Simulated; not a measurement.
# Relaxation around an O vacancy in TaAlO₄

An O vacancy in TaAlO₄, a crystal with space group C2/m: charge state +1, in a supercell of 95 atoms whose total spin moment was set to 1 μB. The atoms were relaxed with LDA.

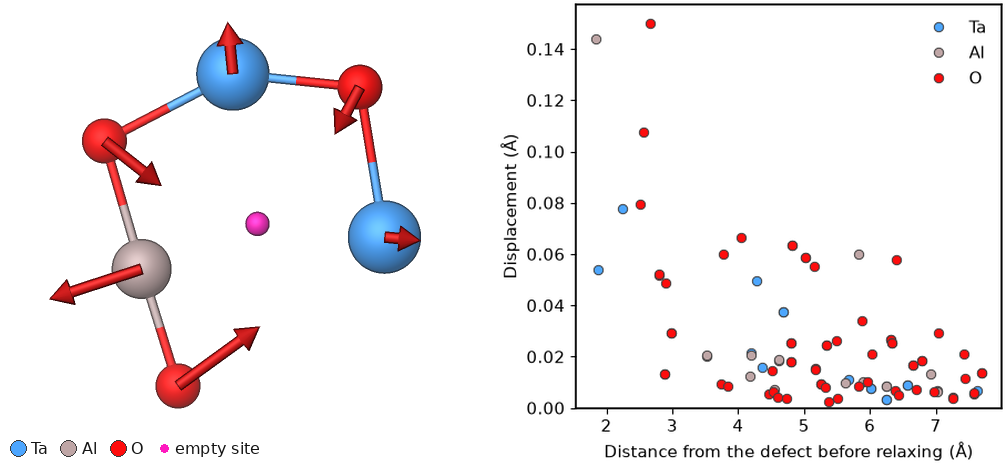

Left: the surroundings of the defect before relaxing, with arrows 10 times as long as the displacements. Right: how far each atom moves.

The nearest neighbours of the empty site are one Al and one Ta. Their distance from it grows from 1.86 to 1.95 Å on average. The largest displacement is 0.15 Å; beyond 3.7 Å, half the shortest distance between a defect and its periodic image, no atom moves by more than 0.07 Å.

The run (relaxation of atoms, LDA, spin-polarised, Ta16Al16O63, 95 atoms, charge +1, k-mesh 1×1×1, cutoff 420 eV) took 65 s on 4 threads of Intel Xeon 6975P-C (Granite Rapids), shared host.
